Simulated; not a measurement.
**Band-structure calculation of SnPb2O3**

- system: SnPb2O3 (P4mm, 6 atoms in the cell)
- method: DFT PBE, scalar-relativistic, plane waves, PAW, no spin polarisation

The structure was made by a generator, so it may or may not be a known phase. Figures and captions count atoms from 1; the log counts them from 0 in places.

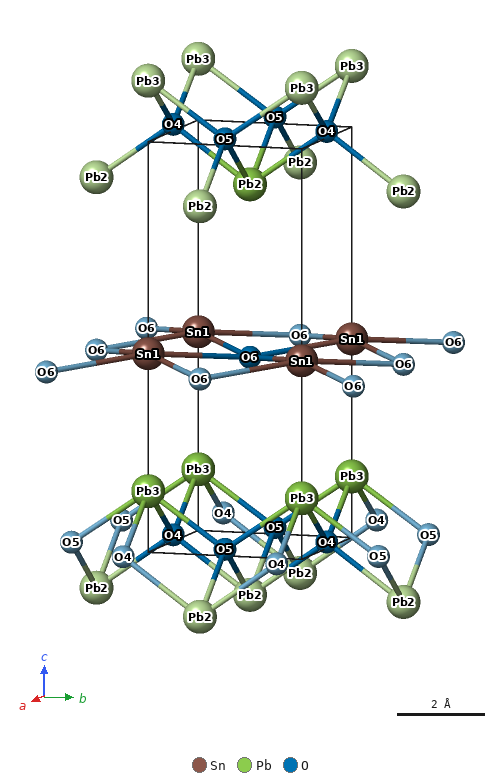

*The structure as given in the input (ball-and-stick view of the cell of the calculation, seen slightly off an axis; neighbours outside the cell are drawn fainter; atoms are numbered from 1 in the order of the input). An atom can appear more than once, as a periodic image.*

**Input file**
```yaml
crystal:
  lattice:
    - [3.7463444033, 0.0, 0.0]
    - [0.0, 3.7463444033, 0.0]
    - [0.0, 0.0, 9.6230862939]
  atoms:
    - { symbol: Sn, position: [0.0, 0.0, 0.4838736543] }
    - { symbol: Pb, position: [0.5, 0.5, 0.8783288998] }
    - { symbol: Pb, position: [0.0, 0.0, 0.1488772111] }
    - { symbol: O, position: [0.5, 0.0, 0.015859415] }
    - { symbol: O, position: [0.0, 0.5, 0.015859415] }
    - { symbol: O, position: [0.5, 0.5, 0.4572004449] }
basis:
  ecutwfc: 420
kpoints:
  mp_grid: { grid: [8, 8, 4] }
  band_path:
    path:
      - [[0.0, 0.0, 0.0], [0.0, 0.5, 0.0], [0.5, 0.5, 0.0], [0.0, 0.0, 0.0], [0.0, 0.0, 0.5], [0.0, 0.5, 0.5], [0.5, 0.5, 0.5], [0.0, 0.0, 0.5]]
      - [[0.0, 0.5, 0.0], [0.0, 0.5, 0.5]]
      - [[0.5, 0.5, 0.0], [0.5, 0.5, 0.5]]
    npoints: 14
hamiltonian:
  xc: pbe
scf:
  occupations: { method: gaussian, width: 0.02 }
  n_extra_bands: 15
output:
  forces: true
  stress: true
  eigenvalues: true
  populations: true
  dos: { projected: true, de: 0.02, nscf_kmesh: { grid: [12, 12, 6] } }
  bader: true
  write_density: true
  write_potential: true
  elf: true
  volumetric_format: npy
```

Command:
```bash
dft run input.yaml --threads 1 --pin off --max-ram 2560MiB --backend cpu --events-out ev --progress --plain --runs-dir out
```

**Log**
```
scf.n_extra_bands = 15 over 30 filled bands (N_el = 60.0): the run solves 45 bands
Engine: dft, x86_64-unknown-linux-gnu
Pseudopotentials: kind: paw
Pseudopotential: Sn, paw, valence charge 14, recommended cutoff 420 eV (normal), Sn.paw
Pseudopotential: Pb, paw, valence charge 14, recommended cutoff 420 eV (normal), Pb.paw
Pseudopotential: O, paw, valence charge 6, recommended cutoff 420 eV (normal), O.paw
Functional definition: PBE
  parameter kappa = 0.804
  parameter beta = 0.06672455060314922
  exchange = pbe_x(kappa = kappa, mu = beta*pi^2/3)
  correlation = pbe_c(beta = beta)
Crystal: 6 atoms, lattice volume = 135.061 Å³
Basis set: ecut = 420 eV, 2641 PW (Γ), exchange–correlation on 54×54×144 points (8 copies of the dense FFT grid, shifted against one another)
Bands: 45, of which v1, the nominal top of the filled ones, is band 30 counted from 1 (29 counted from 0)
Symmetry: 8 space group operations
Space group: P4mm (ITA 99), of the structure as read, at distance tolerance 5.1e-5 Å
k-points: 45 of 256 (time reversal used)
Non-local potential: Sn, projectors of the file, l = 0: 2, l = 1: 2, l = 2: 2, l = 3: 2
Non-local potential: Pb, projectors of the file, l = 0: 2, l = 1: 2, l = 2: 2, l = 3: 2
Non-local potential: O, projectors of the file, l = 0: 2, l = 1: 2, l = 2: 1
PAW form: soft (Blöchl's): semilocal exchange-correlation on the pseudo side does not see the compensation charge
PAW one-centre angular grid: Sn, 590 points (default); XC on 64 Gauss nodes
PAW one-centre angular grid: Pb, 590 points (default); XC on 64 Gauss nodes
PAW one-centre angular grid: O, 110 points (default); XC on 64 Gauss nodes
Initial density: superposition of atomic densities (neutral atoms: chi_scale 0, normalization atom), corrected by the library's trained network
Initial wavefunctions: pseudopotential atomic-orbital guess
Functional: x = pbe(κ = 0.804, μ = 0.2195149727645171), c = pbe(β = 0.06672455060314922)
SCF iter   1: F=—  HF=-31536.583900 eV  |F-HF|=—  |Δ(HF+E_count)|=         —  Δρ=4.53e-3  dr2=4.30e-2  ethr=1.77e-3  ⟨swp⟩=7.2  Hψ=10129  notcnv=0  defer=183
preconditioner: auto → Resta (q_TF=auto, 2.383 Å⁻¹)  ε∞=2.7  [insulator: Δε(μ)=0.831 eV  Ē_g=18.717 eV  σ=0.020 eV  W_gap=1.00  n_scr=30 (ndim 8)  ℏωp=24.7 eV  f_vac=0.116  D(μ)=0.00/eV (n_scr^D=0)  ε∞_Penn≈2.7]
SCF iter   2: F=—  HF=-31536.579635 eV  |F-HF|=—  |Δ(HF+E_count)|=   4.26e-3  Δρ=4.81e-3  dr2=2.95e-2  ethr=7.17e-5  ⟨swp⟩=2.8  Hψ=3563  notcnv=0  defer=325
SCF iter   3: F=—  HF=-31536.576215 eV  |F-HF|=—  |Δ(HF+E_count)|=   3.42e-3  Δρ=1.61e-3  dr2=4.88e-3  ethr=4.91e-5  ⟨swp⟩=2.0  Hψ=2661  notcnv=0  defer=326
SCF iter   4: F=—  HF=-31536.575900 eV  |F-HF|=—  |Δ(HF+E_count)|=   3.15e-4  Δρ=6.40e-4  dr2=7.15e-4  ethr=8.14e-6  ⟨swp⟩=2.0  Hψ=2062  notcnv=0  defer=326
SCF iter   5: F=—  HF=-31536.575954 eV  |F-HF|=—  |Δ(HF+E_count)|=   5.36e-5  Δρ=2.70e-4  dr2=1.11e-4  ethr=1.19e-6  ⟨swp⟩=2.1  Hψ=2411  notcnv=0  defer=324
SCF iter   6: F=—  HF=-31536.575985 eV  |F-HF|=—  |Δ(HF+E_count)|=   3.08e-5  Δρ=7.99e-5  dr2=9.35e-6  ethr=1.85e-7  ⟨swp⟩=2.0  Hψ=2202  notcnv=0  defer=324
SCF iter   7: F=—  HF=-31536.576024 eV  |F-HF|=—  |Δ(HF+E_count)|=   3.89e-5  Δρ=2.58e-5  dr2=9.11e-7  ethr=1.56e-8  ⟨swp⟩=2.0  Hψ=2250  notcnv=0  defer=324
SCF iter   8: F=-31536.576025 eV  HF=-31536.576025 eV  |F-HF|=7.84e-8  |Δ(HF+E_count)|=   1.72e-6  Δρ=6.36e-6  dr2=5.59e-8  ethr=1.67e-10  ⟨swp⟩=16.9  Hψ=18107  notcnv=0
SCF 1 converged in 8 iterations: F = -31536.576025 eV  dr2 = 5.59e-8
  greatest PAW one-centre occupation: 0.993 electrons in one spin orbital (limit 2), on the Sn atom at site 0 (counted from 0), in its partial waves of l = 2
NSCF: frozen V_eff on 129 k-points
NSCF: frozen V_eff on 112 k-points
SCF converged after 8 iterations
Free energy (F): -31536.576025 eV
Harris-Foulkes:  -31536.576025 eV  (|F-HF|=7.84e-8)
Internal energy: -31536.576025 eV  (E = F + TS)
E sigma→0 (E₀):  -31536.576025 eV
Fermi energy:    7.365130 eV
--- Per-component energies (eV) ---
  E_band       = -312.780207
  E_kinetic    = 1283.354640
  E_local      = -5594.552821  (includes V_loc(G=0)·N_el)
  E_nonlocal   = 813.610017
  E_hartree    = 2477.017850
  E_xc         = -1043.274672
  E_vxc        = -640.049597  (∫ρ·V_xc dr)
  E_paw        = -25420.060548  (= ΣΔE_a)
  E_vpaw       = -1129.180716  (= ΣTr[D̂ρ^β])
  E_aug_tail   = 0.007192  (compensation charges beyond the density's cutoff)
  E_ewald      = -4052.677683
  E_smearing   = -0.000000  (= −TS)
  E_closure    = 0.000000  (closes the sum)
  Σ components = -31536.576025   (vs F -31536.576025, Δ=0.00e0)
--- Forces (eV/Å), atoms counted from 1 ---
  atom   1  Sn     0.00000000     0.00000000    -0.00068465
  atom   2  Pb     0.00000000     0.00000000     0.00042934
  atom   3  Pb     0.00000000     0.00000000    -0.00114396
  atom   4  O     -0.00000000     0.00000000     0.00033700
  atom   5  O      0.00000000     0.00000000     0.00033700
  atom   6  O      0.00000000     0.00000000     0.00067744
  max |Σ_I F_I| component: 4.78e-5 eV/Å
--- Stress (GPa, compression-positive) ---
        0.001431       0.000000       0.000000
        0.000000       0.001431       0.000000
       -0.000000       0.000000       0.022801
  P = ⅓ Tr σ = 0.0086 GPa (0.086 kbar)
--- Band table (eV; the first three rows and the last of 45) ---
  k-point 0: bands = ["-14.4019", "-14.3380", "-14.3380", "-14.2975", "-14.2148", "-12.2838", "-11.3506", "-9.5892", "-9.4946", "-9.4946", "-9.4459", "-9.3601", "-9.3117", "-9.3078", "-9.2994", "-9.2994", "-9.0187", "-7.9157", "-2.0462", "0.2436", "1.7668", "2.3741", "2.3741", "4.3109", "4.7142", "5.0717", "5.0717", "5.2983", "5.2983", "6.3628", "8.6346", "10.0277", "11.3724", "12.0075", "12.0075", "12.7963", "12.7963", "14.3636", "14.3636", "14.3860", "15.2494", "16.1537", "16.7021", "16.7937", "17.6694"]
  k-point 1: bands = ["-14.4019", "-14.3380", "-14.3380", "-14.2975", "-14.2148", "-12.2838", "-11.3506", "-9.5892", "-9.4946", "-9.4946", "-9.4465", "-9.3601", "-9.3104", "-9.3078", "-9.2994", "-9.2994", "-9.0195", "-7.9157", "-2.0512", "0.3502", "1.5393", "2.3745", "2.3745", "4.6194", "4.7146", "5.0694", "5.0694", "5.2997", "5.2997", "6.2348", "8.3863", "10.0875", "11.6537", "11.9421", "11.9421", "13.0035", "13.0035", "14.1502", "14.1502", "14.4056", "15.0670", "15.8805", "16.4946", "16.8500", "17.9891"]
  k-point 2: bands = ["-14.4019", "-14.3380", "-14.3380", "-14.2975", "-14.2148", "-12.2838", "-11.3506", "-9.5892", "-9.4946", "-9.4946", "-9.4472", "-9.3601", "-9.3092", "-9.3078", "-9.2995", "-9.2995", "-9.0202", "-7.9157", "-2.0561", "0.4981", "1.2892", "2.3746", "2.3746", "4.7144", "4.9872", "5.0670", "5.0670", "5.3015", "5.3015", "6.0246", "8.1795", "10.1247", "11.8910", "11.8910", "11.9436", "13.2925", "13.2925", "13.8455", "13.8455", "14.4263", "15.0059", "15.3758", "16.3432", "17.2072", "18.2763"]
  k-point 44: bands = ["-14.3642", "-14.3503", "-14.3503", "-14.2867", "-14.2269", "-11.7683", "-11.7683", "-9.4779", "-9.4606", "-9.3472", "-9.3214", "-9.3214", "-9.3081", "-9.3022", "-9.2232", "-8.6532", "-8.2930", "-8.2930", "-1.7378", "-1.5335", "1.9308", "2.4940", "2.4940", "3.5493", "3.5493", "4.5199", "4.6184", "5.8552", "5.9154", "6.0114", "8.9909", "8.9909", "9.0944", "10.6452", "10.6452", "12.1108", "12.1108", "13.1854", "13.3061", "13.6383", "14.9466", "14.9466", "15.3584", "17.8728", "18.3988"]
--- Löwdin populations: 6 sites ---
  site symbol       q [e]
     0     Sn     13.2728
     1     Pb     13.1627
     2     Pb     13.0720
     3      O      6.7341
     4      O      6.7341
     5      O      6.7882
  spilling = 0.003934 (of n_electrons = 60.000000)
--- Bader charges: 6 sites ---
  site symbol  charge [e]  shift [e]
     0     Sn      1.0852     0.0000
     1     Pb      1.1757     0.0002
     2     Pb      1.2211     0.0000
     3      O     -1.1422     0.0001
     4      O     -1.1422     0.0001
     5      O     -1.1976     0.0000
  estimated error of the sums over rays = 2.5e-4 e
```

**File bader_charges.tsv**
```
# site	symbol	x_ang	y_ang	z_ang	partial_charge_e	electrons	volume_ang3	relative_density_drop	shared_charge_e	partial_wave_shift_e
# quadrature_error_electrons = 2.5e-4
0	Sn	0.0000	0.0000	4.6564	1.08520	48.91480	30.40	-	1.08520	0.00001
1	Pb	1.8732	1.8732	8.4522	1.17573	80.82427	31.65	-	1.17573	0.00018
2	Pb	0.0000	0.0000	1.4327	1.22113	80.77887	26.17	-	1.22113	0.00004
3	O	1.8732	0.0000	0.1526	-1.14222	9.14222	12.73	-	-1.14222	0.00007
4	O	0.0000	1.8732	0.1526	-1.14222	9.14222	12.73	-	-1.14222	0.00007
5	O	1.8732	1.8732	4.3997	-1.19761	9.19761	21.38	-	-1.19761	0.00001
```

**File populations.tsv**
```
# site	symbol	l	j	q
# orbitals = lowdin
# n_electrons = 60.000000
# spilling = 0.003934
0	Sn	0_5S	-	1.846045
0	Sn	1_5P	-	1.428705
0	Sn	2_4D	-	9.998025
1	Pb	0_6S	-	1.748748
1	Pb	1_6P	-	1.426998
1	Pb	2_5D	-	9.986927
2	Pb	0_6S	-	1.636275
2	Pb	1_6P	-	1.451541
2	Pb	2_5D	-	9.984196
3	O	0_2S	-	1.789146
3	O	1_2P	-	4.944985
4	O	0_2S	-	1.789146
4	O	1_2P	-	4.944985
5	O	0_2S	-	1.895763
5	O	1_2P	-	4.892455
```

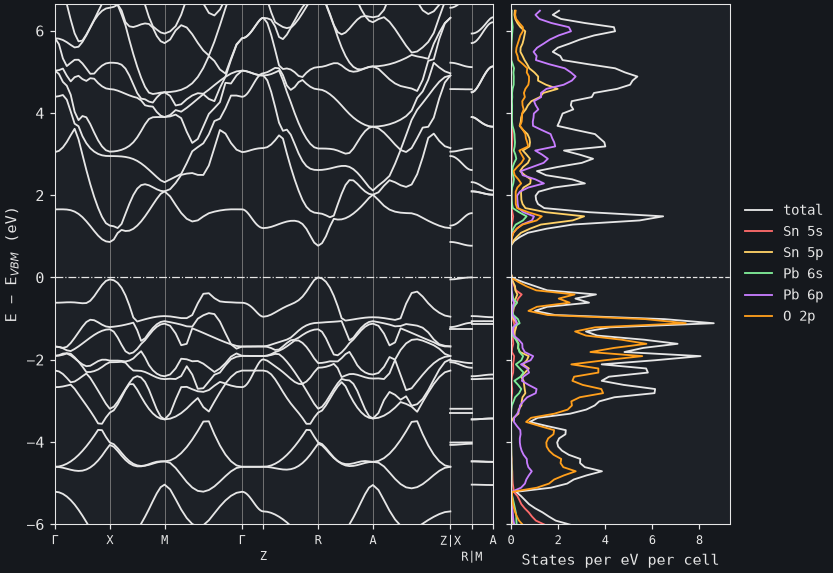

*Band structure along Γ–X–M–Γ–Z–R–A–Z|X–R|M–A and density of states (projected on Löwdin-orthogonalised atomic shells), with energies from the valence-band top.*

There is a gap of 0.77 eV on this path, direct, at R.

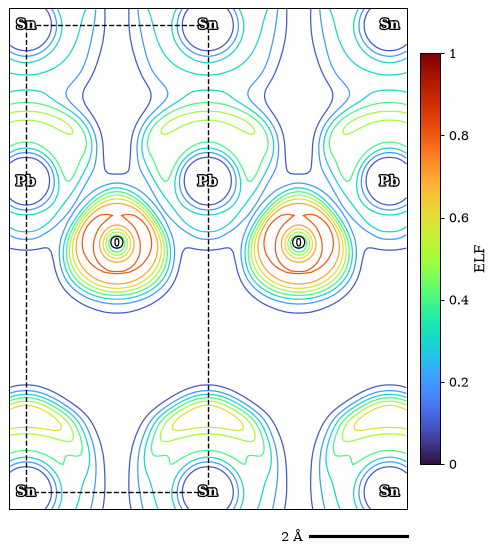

*Electron localisation function on the (100) plane of the conventional cell.*

Pb–O (2.27 Å): the ELF peaks at about 0.85 in the valence shell of O, 0.6 Å from its nucleus, and drops to about 0.20 between the two atoms. Core electrons are frozen (PAW), so the fields are smoothed inside the atomic spheres.

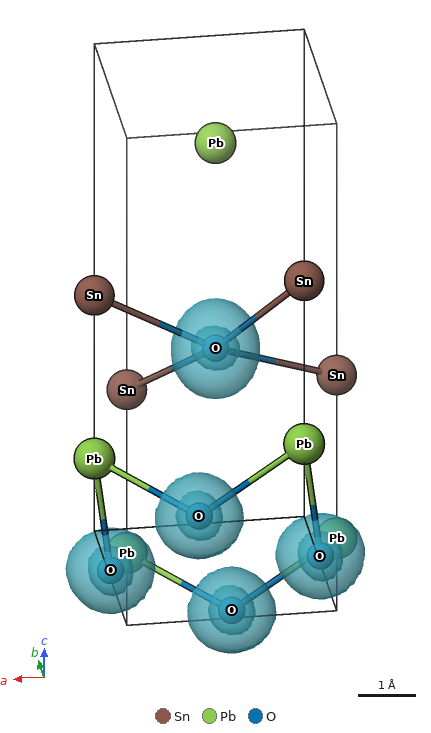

*Isosurface of the electron localisation function at 0.75 (cyan), seen at an oblique angle. Core shells and regions of very low density are left out. Sticks mark near contacts. The outline is the cell set on symmetry axes.*

Values along the shortest contacts: Pb–O (2.27 Å): the ELF peaks at about 0.85 in the valence shell of O, 0.6 Å from its nucleus, and drops to about 0.20 between the two atoms.

**Summary**

| quantity | value |
| --- | --- |
| outcome | converged |
| space group (tolerance 0.01 Å) | P4mm (99) |
| electrons treated | 60 |
| free energy | −31536.5760 eV |
| Fermi energy | 7.365 eV |
| gap on the k-point mesh | 0.77 eV |
| gap on the band path | 0.77 eV |
| pressure | 0.01 GPa |
| largest force (length of the vector) | 0.001 eV/Å |
| hardware | 1 thread of Intel Xeon @ 2.50GHz (Skylake/Cascade Lake), 189 GiB of memory available, shared host |
| wall time | 4.8 min |
| peak memory | 0.72 GiB |

Spin–orbit coupling is left out, which matters for Pb.
